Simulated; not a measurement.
# SrWO₄: Seebeck coefficient, conductivity and power factor with electrons

Scheelite (SrWO₄) (space group I4₁/a, No. 88), with a = 5.391 Å and c = 11.893 Å, at 300 K. The bands were computed in the unnamed code with PBEsol and spin–orbit coupling on 8 × 8 × 8 k-points. Transport follows from them with one relaxation time τ for all states and with bands that stay as they are when carriers are added. The cell is the measured one.

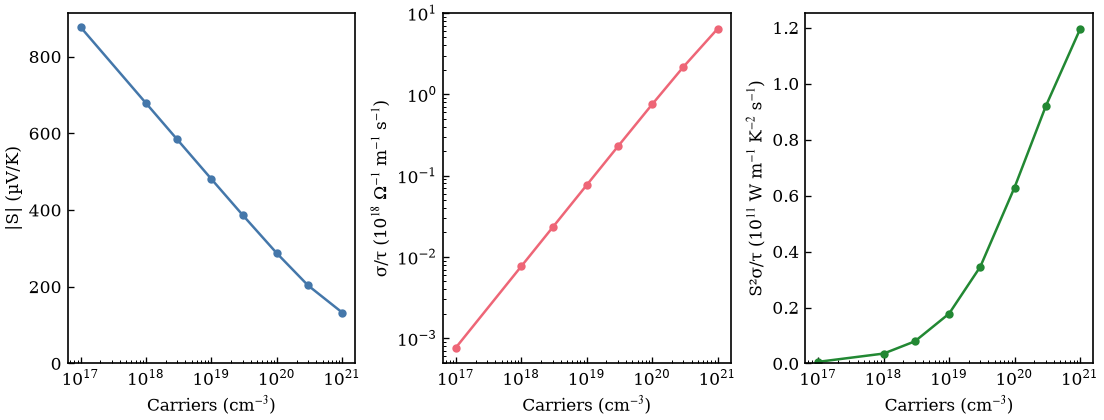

More electrons conduct better but lower |S|; S²σ weighs the two. Here S²σ/τ still rises at 10²¹ cm⁻³, the heaviest doping shown, where |S| is 133 µV/K. To turn this into a power factor one needs τ, which these bands don't give: with τ = 10 fs it would be 12 µW cm⁻¹ K⁻². A crystal with so wide a gap can hardly be doped like this; the curves show what its bands alone would give.

Wall times in the study that this comes from, which may hold more runs than are used here (unnamed code, SrWO4, 12 atoms, k-mesh 6×6×6, cutoff 420 eV), all on 4 threads of Intel Xeon at 2.50GHz (Skylake/Cascade Lake), shared host:

| run | level | dense mesh | wall time |
| --- | --- | --- | --- |
| SCF | PBEsol | – | 12 s |
| relaxation of atoms | PBEsol | – | 79 s |
| SCF | PBEsol, spin-orbit | – | 1.7 min |
| SCF, dense-mesh levels and bands, from a saved state | PBEsol, spin-orbit | 8×8×8 | 7.6 min |
| SCF and states at listed k-points, from a saved state | PBEsol, spin-orbit | – | 6.3 min |

Each time is that of one step. Some steps read the files of earlier runs, which need not all be listed here.
